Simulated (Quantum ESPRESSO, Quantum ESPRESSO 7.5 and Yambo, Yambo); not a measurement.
**Mg2Si (Fm-3m): G0W0 on several meshes in Yambo**

How does the mesh move the gap of Mg2Si (Fm-3m)?

Method: PBE and many-body steps on it, plane waves, in Quantum ESPRESSO 7.5 and Yambo 5.3.0.

## Step 1: Starting point

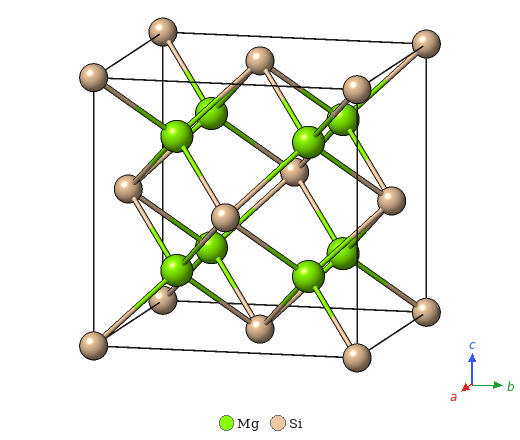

Start, viewed slightly off an axis; magnesium green, silicon light orange. This picture shows the conventional cell, with its axes. Some periodic images of atoms are drawn too.

The cell and positions come from the Crystallography Open Database and are kept as given unless a step says otherwise.

## Step 2: Empty states on the mesh, 4×4×4 mesh, 586 bands

This step: Quantum ESPRESSO 7.5; DFT, PBE, plane waves, norm-conserving pseudopotentials.

The sums over transitions need many empty states on a uniform mesh; this step solves for them.

Input file pw.in:

```
&control
  calculation = 'nscf'
  prefix = 'x'
  outdir = 'o'
  pseudo_dir = 'pseudo'
/
&system
  ibrav = 0
  nat = 3
  ntyp = 2
  ecutwfc = 76.0
  nbnd = 586
  force_symmorphic = .true.
/
&electrons
  conv_thr = 1e-9
  electron_maxstep = 80
  diago_full_acc = .true.
  diago_thr_init = 5e-6
/
ATOMIC_SPECIES
  Mg 24.305 Mg.upf
  Si 28.085 Si.upf
CELL_PARAMETERS angstrom
  -0.0000000000 3.1750000000 3.1750000000
  3.1750000000 -0.0000000000 3.1750000000
  3.1750000000 3.1750000000 -0.0000000000
ATOMIC_POSITIONS crystal
  Mg 0.2500000000 0.2500000000 0.2500000000
  Mg 0.7500000000 0.7500000000 0.7500000000
  Si 0.0000000000 0.0000000000 0.0000000000
K_POINTS automatic
  4 4 4 0 0 0
```

The run is started by

```bash
> OMP_NUM_THREADS=1 mpirun -n 4 pw.x -nk 4 -in pw.in > pw.out
```

Output:

```text
Program PWSCF v.7.5 starts

     This program is part of the open-source Quantum ESPRESSO suite
     for quantum simulation of materials; please cite
         "P. Giannozzi et al., J. Phys.:Condens. Matter 21 395502 (2009);
         "P. Giannozzi et al., J. Phys.:Condens. Matter 29 465901 (2017);
         "P. Giannozzi et al., J. Chem. Phys. 152 154105 (2020);
     in publications or presentations arising from this work. More details at

     Atomic positions and unit cell read from directory:
     o/x.save/

     Message from routine setup:
[...]
k =-0.3536-0.3536 0.3536 (  4850 PWs)   bands (ev):

[...]
52.3766  52.6742  53.8839  53.8839  54.1025  55.6677  57.2092  57.2092
     [... 62 further rows ...]
   241.6518 241.6742 241.6742 242.0309 242.0309 242.5906 242.5906 243.1920
   243.6647 244.9112

          k = 0.3536 0.0000 0.0000 (  4833 PWs)   bands (ev):

     [... further k-points ...]

     highest occupied, lowest unoccupied level (ev):     5.8639    6.0666

     XML data file, pseudopotentials, collected wavefunctions

=------------------------------------------------------------------------------=
   JOB DONE.
=------------------------------------------------------------------------------=
```

Elapsed: 1.7 min, on 4 MPI ranks of Arm Neoverse V2, shared host; peak memory 1.3 GiB; 6.8 min of CPU time.

This step gave:

```yaml
gap: 0.2027 eV
k_of_the_valence_top: 0, 0, 0
k_of_the_conduction_bottom: 0, -0.5, -0.5
least_direct_gap: 1.861 eV
k_points_computed: 8
lowest_point_of_the_top_converged_band_above_the_valence_top: 236.3109 eV
```

On this mesh the gap is 0.203 eV.

The density comes from a self-consistent run that is not shown.

## Step 3: Conversion and set-up

This step: Yambo 5.3.0; conversion and set-up on PBE, plane waves, norm-conserving pseudopotentials.

The states are converted to the many-body program's format and the q mesh is built.

The run is started by

```bash
> (cd o/x.save; p2y > p2y.log; mv SAVE ../..); yambo > setup.log
```

Output:

```text
 Yambo, version 5.3.0

 [02] CORE Variables Setup
 =========================

  [02.01] Unit cells
  ==================

  Cell kind             :  FCC
  Atoms in the cell     :  Mg  Si
  number of Mg atoms    :  2
  number of Si atoms    :  1

  List of atomic masses
  Mass of Mg    :  24.30500
  Mass of Si    :  28.08500

  List of atomic coordinates    : [cc]
  Mg1       :  2.999940  2.999940  2.999940  order 1
  Mg2       :  8.999821  8.999821  8.999821  order 2
  Si1       :  0.000000  0.000000  0.000000  order 3

[...]
==========================================

 IBZ Q-points                                      :   8
 BZ  Q-points                                      :   64

 K/Q-points units:
 rlu = crystal or reduced units; cc = cartesian coordinates; iku = interal k-units

 Q [1]          [rlu]:  0.000000  0.000000  0.000000
 Q [2]          [rlu]: -0.54531E-17 -0.54531E-17  0.25000
 Q [3]          [rlu]:  0.10906E-16  0.10906E-16 -0.50000
[...]
Q [7]          [rlu]: -0.14976E-16 -0.50000     -0.50000
 Q [8]          [rlu]:  0.250000 -0.500000 -0.250000

  [03.01] X indexes
  =================

   [03.01.01] Sigma indexes
   ========================

 [06] Game Over & Game summary
```

## Step 4: 4×4×4

Now the one-shot GW correction: screening in the RPA, then the self-energy of the levels asked for.

This step: G0W0 on PBE, plane waves, norm-conserving pseudopotentials.

Input file gw2.in:

```
HF_and_locXC
gw0
dyson
ppa
em1d
rim_cut
RandQpts= 1000000
RandGvec= 1 RL
EXXRLvcs= 76 Ry
VXCRLvcs= 304 Ry
Chimod= "HARTREE"
% BndsRnXp
 1 | 246 |
%
NGsBlkXp= 16 Ry
% LongDrXp
 1 | 1 | 1 |
%
% GbndRnge
 1 | 246 |
%
DysSolver= "n"
ExtendOut
PPAPntXp= 27.21138 eV
% QPkrange
 1 | 1 | 11 | 14 |
 7 | 7 | 11 | 14 |
%
```

The run is started by

```bash
> OMP_NUM_THREADS=1 mpirun -n 4 yambo -F gw2.in -J gw2 -C gw2 > gw2.log
```

Output:

```text
 Yambo, version 5.3.0

 [02] CORE Variables Setup
 =========================

  [... cell, symmetries and grids as in the set-up ...]

  [02.05] Energies & Occupations
  ==============================

  [X] === General ===
  [X] Electronic Temperature                        :  0.000000  0.000000 [eV K]
  [X] Bosonic    Temperature                        :  0.000000  0.000000 [eV K]
  [X] Finite Temperature mode                       : no
  [X] El. density                                   :  0.37493E+24 [cm-3]
  [X] Fermi Level                                   :  5.863858 [eV]

  [X] === Gaps and Widths ===
  [X] Conduction Band Min                           :  0.202745 [eV]
  [X] Valence Band Max                              :  0.000000 [eV]
  [X] Filled Bands                                  :  12
  [X] Empty Bands                                   :    13   586
  [X] Direct Gap                                    :  1.861212 [eV]
  [X] Direct Gap localized at k                     :  1
  [X] Indirect Gap                                  :  0.202745 [eV]
  [X] Indirect Gap between kpts                     :   1   7
  [X] Last valence band width                       :  2.659366 [eV]
  [X] 1st conduction band width                     :  2.470837 [eV]

 [03] Transferred momenta grid and indexing
 ==========================================

 IBZ Q-points                                      :   8
 BZ  Q-points                                      :   64

 K/Q-points units:
 rlu = crystal or reduced units; cc = cartesian coordinates; iku = interal k-units

 Q [1]          [rlu]:  0.000000  0.000000  0.000000
 Q [2]          [rlu]: -0.54531E-17 -0.54531E-17  0.25000
 Q [3]          [rlu]:  0.10906E-16  0.10906E-16 -0.50000
 Q [4]          [rlu]:  0.74882E-17  0.25000      0.25000
 Q [5]          [rlu]:  0.17297E-16  0.25000      0.50000
 Q [6]          [rlu]:  0.10906E-16  0.25000     -0.25000
 Q [7]          [rlu]: -0.14976E-16 -0.50000     -0.50000
 Q [8]          [rlu]:  0.250000 -0.500000 -0.250000

 [04] Coloumb potential Random Integration (RIM)
 ===============================================

  [04.01] RIM initialization
  ==========================

  * Diagonal components only detected *

  8 x (sBL volume)        :  0.071778 [a.u.]
  sBZ random points       :  1000000
  Points outside the sBZ  :   7968281
  RL volume               :  0.574225 [a.u.]
  Integrated volume       :  0.576510 [a.u.]

  [04.02] RIM integrals
  =====================

  Gamma point sphere radius             :  0.075384 [a.u.]
  Points outside the sphere             :   800476
  [Int_sBZ(q=0) 1/q^2]*(Vol_sBZ)^(-1/3) =:  7.776341
                                 should be <:  7.795600

  Summary of Coulomb integrals for non-metallic bands |Q|[au] RIM/Bare

  Q [1] 0.100000E-4 0.997530 * Q [2] 0.226729 1.068569
  Q [4] 0.261805 1.067204 * Q [6] 0.370248 1.029847
  Q [5] 0.434154 1.022730 * Q [3] 0.453459 1.020753
  Q [7] 0.523609 1.017560 * Q [8] 0.585413 1.014308

 [WARNING] [Xp] User bands 1-246 break level degeneracy

 [05] Dipoles
 ============

  [05.01] Setup: observables and procedures
  =========================================

 [06] Dynamic Dielectric Matrix (PPA)
 ====================================

 [WR./gw2//ndb.pp]---------------------------------------------------------------
  Brillouin Zone Q/K grids (IBZ/BZ)                :    8   64    8   64
  RL vectors                                       :   5817 [WF]
  Coulomb cutoff potential                         : none
  Electronic Temperature                           :  0.000000 [K]
  Bosonic    Temperature                           :  0.000000 [K]
  PPA    diel. fun.  energies                      : Perdew, Burke & Ernzerhof(X)+Perdew, Burke & Ernzerhof(C)
  wavefunctions                                    : Perdew, Burke & Ernzerhof(X)+Perdew, Burke & Ernzerhof(C)
  Global Gauge                                     : length
  X matrix size                                    :   531
  X band range                                     :    1  246
  X e/h energy range                               : -1.000000 -1.000000 [eV]
  X Time ordering                                  : R
  X Hxc Kernel                                     : HARTREE
  X Drude frequency                                :  0.000000  0.000000
  X poles                                          :  100.0000 [o/o]
  RL vectors in the sum                            :   5817
  [r,Vnl] included                                 : yes
  Field direction                                  :  0.577350E-5  0.577350E-5  0.577350E-5
  BZ energy Double Grid                            : no
  BZ energy DbGd points                            : 0
  BZ Q point size factor                           : -1.000000
  X Optical Averaged directions                    : none

 [07] Local Exchange-Correlation + Non-Local Fock
 ================================================

 [VXC] Plane waves :   38781
 [EXS] Plane waves :   4957

 QP @ state[ 1 ] K range:  1  1
 QP @ state[ 1 ] b range:  11  14
 QP @ state[ 2 ] K range:   7   7
 QP @ state[ 2 ] b range:  11  14

 [xc] Functional : Perdew, Burke & Ernzerhof(X)+Perdew, Burke & Ernzerhof(C)
 [xc] LIBXC used to calculate xc functional
  PP Number of Atomic Species                      :  2
  NLCC RL compoments                               :   38781
  PP Number of Atomic Species                      :  2
  NLCC RL compoments                               :   38781

 [xc] E_xc :  -17.07147 [Ha]
      E_xc :  -34.14294 [Ry]

  Local XC kind (lXC) : Perdew, Burke & Ernzerhof(X)+Perdew, Burke & Ernzerhof(C)
  Non-Local XC kind (nlXC) : Hartree-Fock

  Corrections @ K [1] :  [eV]
 <11|nlXC|11> = -11.28473 -0.58703E-18 <11|lXC|11> = -10.07632 -0.21194E-20
 <12|nlXC|12> = -11.28474  0.56716E-17 <12|lXC|12> = -10.07632 -0.28327E-20
 <13|nlXC|13> = -5.185834  0.45188E-18 <13|lXC|13> = -9.238954  0.12082E-20
 <14|nlXC|14> = -5.463034 -0.27042E-17 <14|lXC|14> = -9.525676 -0.39270E-22

  Corrections @ K [7] :  [eV]
 <11|nlXC|11> = -11.85464 -0.12707E-17 <11|lXC|11> = -9.783830 -0.37440E-20
 <12|nlXC|12> = -11.85472 -0.90501E-17 <12|lXC|12> = -9.783830 -0.91459E-16
 <13|nlXC|13> = -4.453223 -0.31653E-17 <13|lXC|13> = -7.735276 -0.36878E-16
 <14|nlXC|14> = -5.995907  0.51281E-17 <14|lXC|14> = -9.451224  0.41304E-16

 [08] Dyson equation: Newton solver
 ==================================

  [08.01] G0W0 (W PPA)
  ====================

  [  GW  ] Bands range     :    1  246
  [GW/PPA] G damping       :  0.100000 [eV]

  QP @ state[ 1 ] K range:  1  1
  QP @ state[ 1 ] b range:  11  14
  QP @ state[ 2 ] K range:   7   7
  QP @ state[ 2 ] b range:  11  14

   Sc/G bands                                       :    1  246
   Sc/G damping                                     :  0.100000 ev
   Sc bands terminator                              : no
   Sx RL components                                 :   4957

   QP @ state[ 1 ] K range                          :  1  1
   QP @ state[ 1 ] b range                          :  11  14
   QP @ state[ 2 ] K range                          :   7   7
   QP @ state[ 2 ] b range                          :  11  14
   GF energies kind                                 : Perdew, Burke & Ernzerhof(X)+Perdew, Burke & Ernzerhof(C)
   GF WF`s kind                                     : Perdew, Burke & Ernzerhof(X)+Perdew, Burke & Ernzerhof(C)
   Xs energies kind                                 : Perdew, Burke & Ernzerhof(X)+Perdew, Burke & Ernzerhof(C)
   Xs WF`s kind                                     : Perdew, Burke & Ernzerhof(X)+Perdew, Burke & Ernzerhof(C)

 [11] Game Over & Game summary
```

This step gave:

| Item | Value |
| --- | --- |
| G0W0 gap on the points computed | 0.6682 eV |
| starting gap on the mesh | 0.2027 eV |
| k of the valence top | 0, 0, 0 |
| k of the conduction bottom | 0, -0.5, -0.5 |
| least direct G0W0 gap on the computed points | 2.363 eV |
| Z at the valence top | 0.7609 |
| Z at the conduction bottom | 0.7825 |

The gap on the mesh goes from 0.20 eV to 0.67 eV, a correction of +0.47 eV.

## Step 5: Empty states on the mesh, 2×2×2 mesh, 246 bands

This step: Quantum ESPRESSO 7.5; DFT, PBE, plane waves, norm-conserving pseudopotentials.

pw.in, as its differences from that of step 2:

```diff
@@ -11,3 +11,3 @@
   ecutwfc = 76.0
-  nbnd = 586
+  nbnd = 246
   force_symmorphic = .true.
@@ -32,2 +32,2 @@
 K_POINTS automatic
-  4 4 4 0 0 0
+  2 2 2 0 0 0
```

The run is started by

```bash
> OMP_NUM_THREADS=1 mpirun -n 4 pw.x -nk 4 -in pw.in > pw.out
```

Output:

```text
[banner, memory and clock lines left out]
Program PWSCF v.7.5 starts

     Atomic positions and unit cell read from directory:
     o/x.save/

     Message from routine setup:
     using ibrav=0 with symmetry is DISCOURAGED, use correct ibrav instead

     Message from routine divide_et_impera:
     suboptimal parallelization: some nodes have no k-points

     G-vector sticks info

     bravais-lattice index     =            0
     lattice parameter (alat)  =       8.4851  a.u.
     unit-cell volume          =     431.9742 (a.u.)^3
     number of atoms/cell      =            3
[...]
k =-0.3536-0.3536 0.3536 (  4850 PWs)   bands (ev):

[...]
[... 19 further rows ...]
[...]
131.6816 131.6816 132.1430 132.1430 133.2044 133.4114

          k =-0.7071 0.0000 0.0000 (  4824 PWs)   bands (ev):

[...]
53.4786  55.8425  56.0510  56.0510  56.1361  56.5146  56.5146  56.6047
     [... 19 further rows ...]
   128.9572 130.3828 131.3164 131.3164 132.5082 133.7433 133.7433 133.8848
   133.8848 134.0503 134.0647 135.1016 135.3318 135.3318

     highest occupied, lowest unoccupied level (ev):     5.8639    6.0666

     XML data file, pseudopotentials, collected wavefunctions
```

Elapsed: 11 s, on 4 MPI ranks; peak memory 0.51 GiB.

This step gave:

* gap: 0.2027 eV
* k of the valence top: 0, 0, 0
* k of the conduction bottom: 0, -0.5, -0.5
* least direct gap: 1.861 eV
* k points computed: 3
* lowest point of the top converged band, above the valence top: 125.2085 eV

On this mesh the gap is 0.203 eV.

[end of part 1 of 2]

[Paths, hosts, dates, memory and timing lines, banners, echoed tables and standing remarks are left out of the program output.]

[Logs are printed without paths, hosts, clocks, repeated set-up lines and the standing remarks that a program may print on its own settings, such as how far it seeks lower states.]

[Runs of the session that timed out or met a known fault of the program may be left out.]

[Hosts, paths, dates, database ids (printed as entryN), source tags and the programs' standing remarks are cut or masked in the printed files.]
